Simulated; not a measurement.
# Relaxation around an Al vacancy in AlBO₃

An Al vacancy in AlBO₃, a crystal with space group R3̄c: neutral, in a supercell of 79 atoms whose total spin moment was set to 3 μB. The atoms were relaxed with PBEsol.

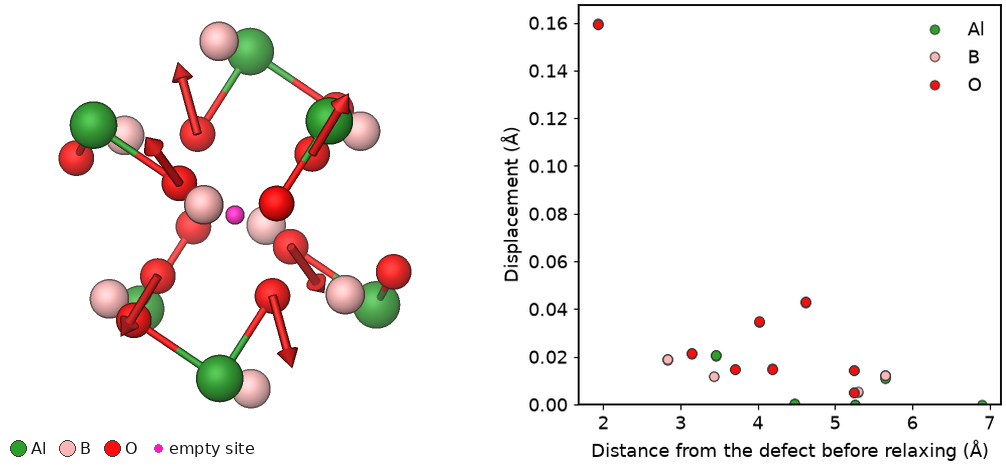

Left: the surroundings of the defect before relaxing, with arrows 9 times as long as the displacements. Right: how far each atom moves.

The nearest neighbours of the empty site are six O. Their distance from it grows from 1.93 to 2.08 Å on average. The largest displacement is 0.16 Å; beyond 4.5 Å, half the shortest distance between a defect and its periodic image, no atom moves by more than 0.05 Å.

Run time: 2.8 min on 4 threads of Arm Neoverse V1, shared host (relaxation of atoms, PBEsol, spin-polarised, Al15B16O48, 79 atoms, k-mesh 1×1×1, cutoff 420 eV).
